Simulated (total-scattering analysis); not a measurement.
# Picking out the neighbours of Mg in liquid Al₇₈Mg₂₂

Liquid Al₇₈Mg₂₂ at 1200 K, in a periodic box of 400 atoms; classical molecular dynamics, MEAM Al-Si-Mg-Cu-Fe potential (Jelinek et al., Phys. Rev. B 85, 245102 (2012)). The density is 1.98 g/cm³. All curves are averages over 8.4 ps. How it was made: 400 atoms placed at random at 2.16 g/cm³, melted at 1260 K for 8 ps, cooled at 200 K/ps. Whether it lies above its melting point isn't tested. F(Q) was worked out twice from the same atoms, with all Mg as ²⁴Mg and as ²⁵Mg.

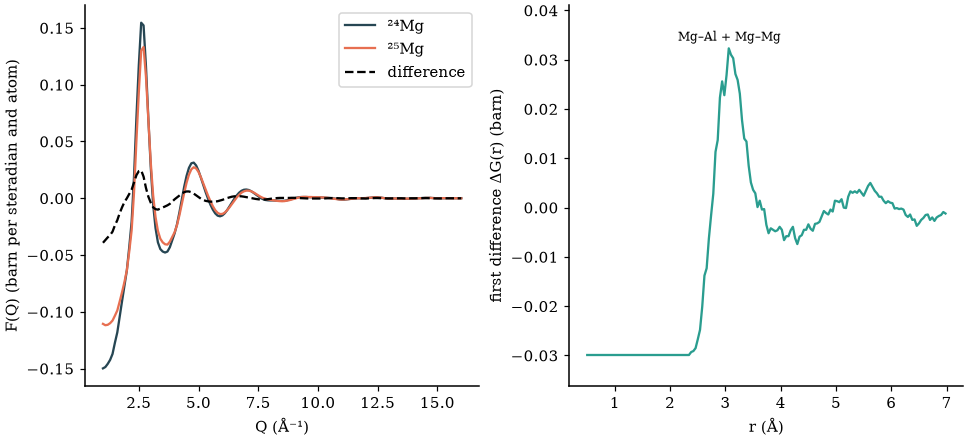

²⁴Mg scatters neutrons with a length of 5.49 fm, ²⁵Mg with 3.62 fm. All other atoms scatter as before, so in the difference of the two F(Q) every pair without Mg cancels. What is left weighs Mg–Al with 73 % and Mg–Mg with 27 %. The right panel shows the same difference by distance, taken straight from the pair functions: a peak at 3.07 Å for Mg–Al and Mg–Mg.

Unless a measurement is named, the values are calculated.

Cost of the run (LAMMPS, dynamics of 27345 steps in all, Mg87Al313, 400 atoms): 70 s of wall time on 1 thread of Arm Neoverse V2, shared host.
